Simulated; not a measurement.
# ZnS (F-43m): from the cell to its phonons

Wanted: phonon frequencies of ZnS (F-43m) and what follows from them.

Main program and level: unnamed code; DFT PBE, scalar-relativistic, plane waves, PAW.

**Measured values to reproduce.**

For ZnS, sphalerite (zinc blende) (untreated commercial multispectral-grade CVD/HIP polycrystalline window), “On the Surface Hardening of Zinc Sulfide Windows by Gallium Sulfide” (2024, pmc:11595366) gives, by powder X-ray diffraction: lattice constant a (cubic a, untreated; bracketed figure appears to be the next digit …) 5.411 Å [commercial polycrystalline ceramic window; bracketed digit ambiguous (next digit or …].

“Electronic, vibrational, and thermodynamic properties of ZnS (zincblende and rocksalt structure)” (2009, arxiv:0911.5022) quotes from earlier work for ZnS, zincblende (literature value, sample not described, 19 K): band gap (direct gap E0 at Gamma) 3.85 eV [literature value at 19 K; includes electron-phonon renormalization, which the paper puts …].

The database entry behind the starting cell differs from later determinations by our own check (about 0.1 % short), so it need not match the best structure at ambient conditions.

## Step 1: The starting structure

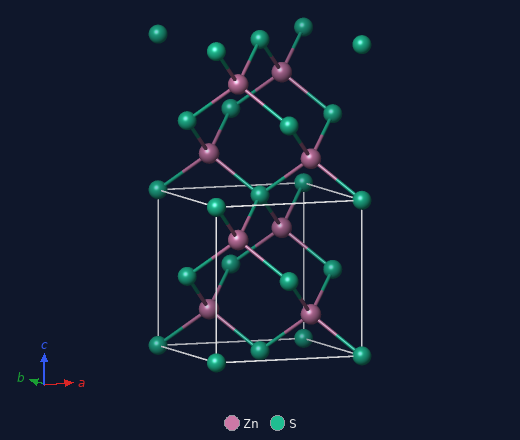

Start, viewed slightly off an axis; zinc pink, sulfur teal. 1×1×2 cells are drawn. This picture shows the conventional cell, with its axes. Bonds to atoms that aren't drawn are left out. Some periodic images of atoms are drawn too.

Coordinates:

```cif
data_structure
_symmetry_space_group_name_H-M 'P 1'
_symmetry_Int_Tables_number 1
_cell_length_a 3.8212
_cell_length_b 3.8212
_cell_length_c 3.8212
_cell_angle_alpha 60.000
_cell_angle_beta 60.000
_cell_angle_gamma 60.000
_cell_volume 39.45
loop_
_atom_site_label
_atom_site_type_symbol
_atom_site_fract_x
_atom_site_fract_y
_atom_site_fract_z
_atom_site_occupancy
Zn1 Zn 0.25000 0.25000 0.25000 1
S2 S 0.00000 0.00000 0.00000 1
```

## Step 2: Bringing the structure to rest

The cell and atoms are relaxed, since residual forces and stress would shift the frequencies.

input.yaml reads:

```yaml
crystal:
  lattice:
    - [0.0, 2.702, 2.702]
    - [2.702, 0.0, 2.702]
    - [2.702, 2.702, 0.0]
  atoms:
    - { symbol: Zn, position: [0.25, 0.25, 0.25] }
    - { symbol: S, position: [0.0, 0.0, 0.0] }
kpoints:
  mp_grid: { grid: [8, 8, 8] }
hamiltonian:
  xc: pbe
scf:
  occupations: { method: gaussian, width: 0.02 }
output:
  forces: true
  stress: true
  eigenvalues: true
relax:
  adjacent_minimum: "off"
  f_tol: 0.005
  max_steps: 80
  cell: { stress_tol: 0.05 }
```

On the command line:

```console
> dft run input.yaml --threads 4 --pin off --max-ram 8192MiB --backend cpu --events-out ev --progress --plain --runs-dir out
```

Numbers of over 12 decimals in the logs are rounded to 6 here.

Output:

```text
Engine: dft, x86_64-unknown-linux-gnu
Pseudopotentials: kind: paw
Pseudopotential: Zn, paw, valence charge 12, recommended cutoff 420 eV (normal), Zn.paw
Pseudopotential: S, paw, valence charge 6, recommended cutoff 420 eV (normal), S.paw
Functional definition: PBE
  parameter kappa = 0.804
  parameter beta = 0.066725
  exchange = pbe_x(kappa = kappa, mu = beta*pi^2/3)
  correlation = pbe_c(beta = beta)
Crystal: 2 atoms, lattice volume = 39.454 Å³
Basis set: ecut = 420 eV, 749 PW (Γ), exchange–correlation on 54×54×54 points (8 copies of the dense FFT grid, shifted against one another)
Bands: 13, of which v1, the nominal top of the filled ones, is band 9 counted from 1 (8 counted from 0)
Symmetry: 24 space group operations
Space group: F-43m (ITA 216), of the structure as read, at distance tolerance 3.4e-5 Å
k-points: 29 of 512 (time reversal used)
Non-local potential: Zn, projectors of the file, l = 0: 2, l = 1: 2, l = 2: 3, l = 3: 1
Non-local potential: S, projectors of the file, l = 0: 2, l = 1: 2, l = 2: 2
PAW form: soft (Blöchl's): semilocal exchange-correlation on the pseudo side does not see the compensation charge
PAW one-centre angular grid: Zn, 590 points (default); XC on 64 Gauss nodes
PAW one-centre angular grid: S, 110 points (default); XC on 64 Gauss nodes
Initial density: superposition of atomic densities (neutral atoms: chi_scale 0, normalization atom), corrected by the library's trained network
Initial wavefunctions: pseudopotential atomic-orbital guess
Functional: x = pbe(κ = 0.804, μ = 0.219515), c = pbe(β = 0.066725)
SCF iter   1: F=—  HF=-4222.729593 eV  |F-HF|=—  |Δ(HF+E_count)|=         —  Δρ=5.92e-4  dr2=1.79e-4  ethr=1.77e-3  ⟨swp⟩=5.8  Hψ=2306  notcnv=0
preconditioner: auto → none  [insulator: Δε(μ)=2.102 eV  Ē_g=12.204 eV  σ=0.020 eV  W_gap=1.00  n_scr=14 (ndim 8)  ℏωp=25.1 eV  f_vac=0.026  D(μ)=0.00/eV (n_scr^D=0)  ε∞_Penn≈5.2]
SCF iter   2: F=—  HF=-4222.729851 eV  |F-HF|=—  |Δ(HF+E_count)|=   2.57e-4  Δρ=5.25e-4  dr2=5.01e-5  ethr=9.94e-7  ⟨swp⟩=2.6  Hψ=968  notcnv=0
SCF iter   3: F=—  HF=-4222.729867 eV  |F-HF|=—  |Δ(HF+E_count)|=   1.61e-5  Δρ=1.66e-4  dr2=7.65e-6  ethr=2.78e-7  ⟨swp⟩=2.0  Hψ=609  notcnv=0
SCF iter   4: F=—  HF=-4222.729873 eV  |F-HF|=—  |Δ(HF+E_count)|=   6.76e-6  Δρ=7.02e-5  dr2=9.82e-7  ethr=4.25e-8  ⟨swp⟩=2.0  Hψ=609  notcnv=0
SCF iter   5: F=—  HF=-4222.729877 eV  |F-HF|=—  |Δ(HF+E_count)|=   3.18e-6  Δρ=3.45e-5  dr2=3.19e-7  ethr=5.46e-9  ⟨swp⟩=2.0  Hψ=638  notcnv=0
SCF iter   6: F=-4222.729877 eV  HF=-4222.729877 eV  |F-HF|=8.08e-9  |Δ(HF+E_count)|=   5.22e-7  Δρ=3.57e-6  dr2=2.15e-9  ethr=5.56e-10  ⟨swp⟩=2.6  Hψ=1427  notcnv=0
SCF 1 converged in 6 iterations: F = -4222.729877 eV  dr2 = 2.15e-9
  greatest PAW one-centre occupation: 0.983 electrons in one spin orbital (limit 2), on the Zn atom at site 0 (counted from 0), in its partial waves of l = 2
relax step   1: F+E_penalty+E_count = -4222.72987708 eV  Δ(F+E_penalty+E_count) = +0.000e0 eV  max|allowed force component| = 1.665e-16 eV/Å  Δτ_max = 0.0000 Å  P = +1.599 GPa  Ω = 39.454 Å³  (6 SCF iters, dr2 threshold 1.00e-7 eV, accepted)
Crystal: 2 atoms, lattice volume = 39.944 Å³
Initial density: handed on by an earlier stage of this run
Initial wavefunctions: those handed on with the density
iter 1 solved again at ethr=8.48e-7 eV; its pass at ethr=3.10e-3 eV (dr2=1.53e-4 eV) is discarded
SCF iter   1: F=—  HF=-4222.733169 eV  |F-HF|=—  |Δ(HF+E_count)|=         —  Δρ=5.49e-4  dr2=1.13e-4  ethr=8.48e-7  ⟨swp⟩=2.0  Hψ=2692  notcnv=0
preconditioner: auto → none  [insulator: Δε(μ)=2.055 eV  Ē_g=12.143 eV  σ=0.020 eV  W_gap=1.00  n_scr=14 (ndim 8)  ℏωp=24.9 eV  f_vac=0.027  D(μ)=0.00/eV (n_scr^D=0)  ε∞_Penn≈5.2]
SCF iter   2: F=—  HF=-4222.733144 eV  |F-HF|=—  |Δ(HF+E_count)|=   2.54e-5  Δρ=1.94e-4  dr2=1.57e-5  ethr=6.29e-7  ⟨swp⟩=3.0  Hψ=638  notcnv=0
SCF iter   3: F=—  HF=-4222.733146 eV  |F-HF|=—  |Δ(HF+E_count)|=   1.68e-6  Δρ=1.82e-4  dr2=7.21e-6  ethr=8.70e-8  ⟨swp⟩=2.0  Hψ=609  notcnv=0
SCF iter   4: F=—  HF=-4222.733144 eV  |F-HF|=—  |Δ(HF+E_count)|=   1.08e-6  Δρ=2.36e-5  dr2=1.75e-7  ethr=1.11e-9  ⟨swp⟩=3.8  Hψ=1722  notcnv=0
SCF iter   5: F=-4222.733144 eV  HF=-4222.733144 eV  |F-HF|=1.29e-8  |Δ(HF+E_count)|=   4.98e-8  Δρ=8.41e-6  dr2=1.68e-8  ethr=9.73e-10  ⟨swp⟩=5.1  Hψ=1811  notcnv=0
SCF 2 converged in 5 iterations: F = -4222.733144 eV  dr2 = 1.68e-8
relax step   2: F+E_penalty+E_count = -4222.73314442 eV  Δ(F+E_penalty+E_count) = -3.267e-3 eV  max|allowed force component| = 5.089e-17 eV/Å  Δτ_max = 0.0000 Å  P = +0.679 GPa  Ω = 39.944 Å³  energy of the carried Pulay correction = -2.050e-4 eV  (5 SCF iters, dr2 threshold 2.00e-7 eV, accepted)
Crystal: 2 atoms, lattice volume = 40.314 Å³
iter 1 solved again at ethr=4.80e-7 eV; its pass at ethr=3.10e-3 eV (dr2=8.63e-5 eV) is discarded
SCF iter   1: F=—  HF=-4222.733818 eV  |F-HF|=—  |Δ(HF+E_count)|=         —  Δρ=3.96e-4  dr2=6.01e-5  ethr=4.80e-7  ⟨swp⟩=2.0  Hψ=2681  notcnv=0
preconditioner: auto → none  [insulator: Δε(μ)=2.016 eV  Ē_g=12.099 eV  σ=0.020 eV  W_gap=1.00  n_scr=14 (ndim 8)  ℏωp=24.8 eV  f_vac=0.028  D(μ)=0.00/eV (n_scr^D=0)  ε∞_Penn≈5.2]
SCF iter   2: F=—  HF=-4222.733798 eV  |F-HF|=—  |Δ(HF+E_count)|=   2.01e-5  Δρ=1.45e-4  dr2=8.47e-6  ethr=3.34e-7  ⟨swp⟩=2.8  Hψ=602  notcnv=0
SCF iter   3: F=—  HF=-4222.733799 eV  |F-HF|=—  |Δ(HF+E_count)|=   1.40e-6  Δρ=1.33e-4  dr2=4.03e-6  ethr=4.70e-8  ⟨swp⟩=2.0  Hψ=609  notcnv=0
SCF iter   4: F=—  HF=-4222.733798 eV  |F-HF|=—  |Δ(HF+E_count)|=   6.80e-7  Δρ=1.75e-5  dr2=9.15e-8  ethr=1.11e-9  ⟨swp⟩=3.5  Hψ=1666  notcnv=0
SCF iter   5: F=-4222.733798 eV  HF=-4222.733798 eV  |F-HF|=7.55e-9  |Δ(HF+E_count)|=   2.53e-8  Δρ=6.36e-6  dr2=9.78e-9  ethr=5.08e-10  ⟨swp⟩=4.8  Hψ=1677  notcnv=0
SCF 3 converged in 5 iterations: F = -4222.733798 eV  dr2 = 9.78e-9
relax step   3: F+E_penalty+E_count = -4222.73379833 eV  Δ(F+E_penalty+E_count) = -6.539e-4 eV  max|allowed force component| = 3.701e-17 eV/Å  Δτ_max = 0.0000 Å  P = +0.025 GPa  Ω = 40.314 Å³  energy of the carried Pulay correction = -3.580e-4 eV  (5 SCF iters, dr2 threshold 2.00e-7 eV, accepted)
Initial wavefunctions: pseudopotential atomic-orbital guess (no wavefunctions were taken with the density)
iter 1 solved again at ethr=1.93e-7 eV; its pass at ethr=3.10e-3 eV (dr2=3.47e-5 eV) is discarded
SCF iter   1: F=—  HF=-4222.733849 eV  |F-HF|=—  |Δ(HF+E_count)|=         —  Δρ=1.71e-4  dr2=4.21e-7  ethr=1.93e-7  ⟨swp⟩=3.0  Hψ=3258  notcnv=0
preconditioner: auto → none  [insulator: Δε(μ)=2.017 eV  Ē_g=12.099 eV  σ=0.020 eV  W_gap=1.00  n_scr=14 (ndim 8)  ℏωp=24.8 eV  f_vac=0.027  D(μ)=0.00/eV (n_scr^D=0)  ε∞_Penn≈5.2]
SCF iter   2: F=—  HF=-4222.734093 eV  |F-HF|=—  |Δ(HF+E_count)|=   2.44e-4  Δρ=9.60e-5  dr2=4.92e-7  ethr=2.34e-9  ⟨swp⟩=2.0  Hψ=634  notcnv=0
SCF iter   3: F=—  HF=-4222.734168 eV  |F-HF|=—  |Δ(HF+E_count)|=   7.52e-5  Δρ=3.35e-5  dr2=1.17e-7  ethr=2.34e-9  ⟨swp⟩=2.0  Hψ=609  notcnv=0
SCF iter   4: F=—  HF=-4222.734177 eV  |F-HF|=—  |Δ(HF+E_count)|=   9.13e-6  Δρ=5.67e-6  dr2=1.35e-9  ethr=6.48e-10  ⟨swp⟩=2.0  Hψ=609  notcnv=0
SCF iter   5: F=—  HF=-4222.734177 eV  |F-HF|=—  |Δ(HF+E_count)|=   3.12e-7  Δρ=5.95e-7  dr2=3.49e-11  ethr=7.51e-12  ⟨swp⟩=2.3  Hψ=638  notcnv=0
SCF iter   6: F=-4222.734177 eV  HF=-4222.734177 eV  |F-HF|=7.28e-12  |Δ(HF+E_count)|=   3.29e-9  Δρ=6.53e-8  dr2=1.60e-12  ethr=1.00e-12  ⟨swp⟩=5.4  Hψ=1550  notcnv=0
SCF 4 converged in 6 iterations: F = -4222.734177 eV  dr2 = 1.60e-12
relax step   4: F+E_penalty+E_count = -4222.73417737 eV  Δ(F+E_penalty+E_count) = -3.790e-4 eV  max|allowed force component| = 4.626e-17 eV/Å  Δτ_max = 0.0000 Å  P = +0.023 GPa  Ω = 40.314 Å³  stress off target by 2.34e-2 GPa  SCF on the basis re-selected at this cell (its energy is not comparable with the rows above)  (6 SCF iters)
basis re-selected at this cell: Δ(F+E_penalty+E_count) = -3.790e-4 eV, ΔP = -0.001 GPa vs the last step (what re-selecting the basis moved, of the pressure what is left beyond the Pulay correction that the steps carried, after the strain that the cell walked since its last selection, with what the two solves' SCF thresholds leave and, on support functions, any second-order correction that the steps lacked; it is no m [...]
SCF converged after 6 iterations
Free energy (F): -4222.734177 eV
Harris-Foulkes:  -4222.734177 eV  (|F-HF|=7.28e-12)
Internal energy: -4222.734177 eV  (E = F + TS)
E sigma→0 (E₀):  -4222.734177 eV
Fermi energy:    6.517982 eV
--- Per-component energies (eV) ---
  E_band       = 1.398276
  E_kinetic    = 237.805884
  E_local      = -2054.972354  (includes V_loc(G=0)·N_el)
  E_nonlocal   = 642.906751
  E_hartree    = 858.791614
  E_xc         = -234.115024
  E_vxc        = -139.169922  (∫ρ·V_xc dr)
  E_paw        = -2428.751648  (= ΣΔE_a)
  E_vpaw       = -402.754984  (= ΣTr[D̂ρ^β])
  E_aug_tail   = -0.000348  (compensation charges beyond the density's cutoff)
  E_ewald      = -1244.399052
  E_smearing   = -0.000000  (= −TS)
  E_closure    = -0.000000  (closes the sum)
  Σ components = -4222.734177   (vs F -4222.734177, Δ=0.00e0)
--- Forces (eV/Å), atoms counted from 1 ---
  atom   1  Zn    -0.00000000     0.00000000     0.00000000
  atom   2  S      0.00000000     0.00000000    -0.00000000
  max |Σ_I F_I| component: 1.85e-17 eV/Å
--- Stress (GPa, compression-positive) ---
        0.023411      -0.000000      -0.000000
       -0.000000       0.023411       0.000000
       -0.000000       0.000000       0.023411
  P = ⅓ Tr σ = 0.0234 GPa (0.234 kbar)
--- Band table (eV; the first three rows and the last of 29) ---
  k-point 0: bands = [... 5 lower, -0.2683, 5.5098, 5.5098, 5.5098, 7.5260, 11.8941, 11.8941, 11.8941]
  k-point 1: bands = [... 5 lower, -0.2698, 4.4092, 5.3680, 5.3680, 8.3490, 11.7884, 12.1393, 12.1393]
  k-point 2: bands = [... 5 lower, -0.2668, 2.7282, 5.0583, 5.0583, 8.9154, 12.3772, 12.5011, 12.5011]
  k-point 28: bands = [... 5 lower, 0.1103, 1.0239, 2.8648, 2.8794, 11.2051, 11.4366, 13.3152, 13.7131]
--- Relaxed structure (3 steps of the walk, 3 accepted, 1 SCFs on fresh bases) ---
  F+E_penalty+E_count = -4222.73417737 eV   max|allowed force component| = 4.626e-17 eV/Å   (the final SCF, on the basis selected at the relaxed cell)
  cell:  # Å, volume = 40.3139 Å³
    - [0, 2.721499, 2.721499]
    - [2.721499, 0, 2.721499]
    - [2.721499, 2.721499, 0]
  atoms:
    - { symbol: Zn, position: [0.25, 0.25, 0.25] }
    - { symbol: S, position: [0, 0, 0] }
```

Elapsed: 7.4 s, on 4 threads of Intel Xeon at 2.50GHz (Skylake/Cascade Lake), shared host; peak memory 0.36 GiB.

The steps of the relaxation:

```tsv
step	energy less that of the first step (eV)	largest force component (eV/Å)	pressure (GPa)	volume (Å³)
1	0.0000	0.0000	1.60	39.45
2	-0.0033	0.0000	0.68	39.94
3	-0.0039	0.0000	0.02	40.31
4*	-0.0043	0.0000	0.02	40.31
```

Relaxation steps marked * repeat the geometry before them on a plane-wave basis chosen anew for their cell, so energy and pressure can jump there.

The run keeps the 24 symmetry operations that it works with, so distortions that break them were not tested.

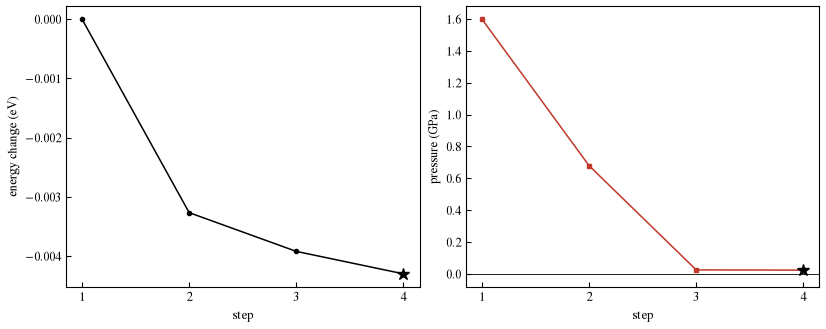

Energy and pressure along the relaxation. Stars mark steps on a basis chosen anew.

```tsv
conventional cell, symmetrised	before	after	change
a (Å)	5.404	5.443	+0.7 %
b (Å)	5.404	5.443	+0.7 %
c (Å)	5.404	5.443	+0.7 %
volume (Å³/atom)	19.73	20.16	+2.2 %
```

Final coordinates:

```
Zn S
1.0
     0.00000    2.72150    2.72150
     2.72150    0.00000    2.72150
     2.72150    2.72150    0.00000
Zn S
1 1
Direct
  0.25000 0.25000 0.25000
  0.00000 0.00000 0.00000
```

This step gave:

```yaml
pressure: 0.02341 GPa
gap_on_the_k_mesh: 2.016 eV
volume_per_atom: 20.16 Å³
direct_gap_on_mesh: 2.016 eV
```

In this step the volume went from 19.73 to 20.16 Å³/atom.

## Step 3: Tight relaxation

Phonons need a cell at rest on their own settings, so the relaxation is repeated with tight tolerances on forces and stress, using the mesh and the filling of the phonon run that follows.

input.yaml, the sections that differ from step 2:

```yaml
crystal:
  lattice:
    - [0.0, 2.7214990603, 2.7214990603]
    - [2.7214990603, 0.0, 2.7214990603]
    - [2.7214990603, 2.7214990603, 0.0]
  atoms:
    - { symbol: Zn, position: [0.25, 0.25, 0.25] }
    - { symbol: S, position: [0.0, 0.0, 0.0] }
scf:
  occupations: { method: fixed }
relax:
  adjacent_minimum: "off"
  f_tol: 0.001
  max_steps: 60
  cell: { stress_tol: 0.01 }
# kpoints, hamiltonian, output: as in step 2
```

Output:

```text
[...]
Crystal: 2 atoms, lattice volume = 40.314 Å³
Basis set: ecut = 420 eV, 749 PW (Γ), exchange–correlation on 54×54×54 points (8 copies of the dense FFT grid, shifted against one another)
Bands: 13, of which v1, the nominal top of the filled ones, is band 9 counted from 1 (8 counted from 0)
Symmetry: 24 space group operations
[...]
k-points: 29 of 512 (time reversal used)
[...]
k-point 28: bands = [... 5 lower, 0.1066, 1.0213, 2.8621, 2.8764, 11.2009, 11.4308, 13.3102, 13.7090]
--- Relaxed structure (3 steps of the walk, 3 accepted, 1 SCFs on fresh bases) ---
[...]
cell:  # Å, volume = 40.3275 Å³
    - [0, 2.721804, 2.721804]
    - [2.721804, 0, 2.721804]
    - [2.721804, 2.721804, 0]
  atoms:
    - { symbol: Zn, position: [0.250000, 0.250000, 0.250000] }
    - { symbol: S, position: [0, 0, 0] }
[key lines of the parts left out:]
SCF converged after 5 iterations
Free energy (F): -4222.734173 eV
Fermi energy:    5.505490 eV
P = ⅓ Tr σ = 0.0001 GPa (0.001 kbar)
```

The job ended after 6.5 s (4 threads; peak memory 0.36 GiB).

Little changed from the start: no atom moved by 0.005 Å and no cell edge by 0.1 %.

Numbers from this step:

- pressure: 1.47e-4 GPa
- gap on the k-mesh: 2.015 eV
- direct gap on mesh: 2.015 eV

The forces vanish by symmetry and the pressure is 0.000 GPa, within the tolerances set. The cell now holds 20.16 Å³/atom.

(Part 1 of 2 ends here.)

[Logs are printed without paths, hosts, clocks, repeated set-up lines and the standing remarks that a program may print on its own settings, such as how far it seeks lower states.]

[Hosts, paths, dates, database ids (printed as entryN), source tags and the programs' standing remarks are cut or masked in the printed files.]
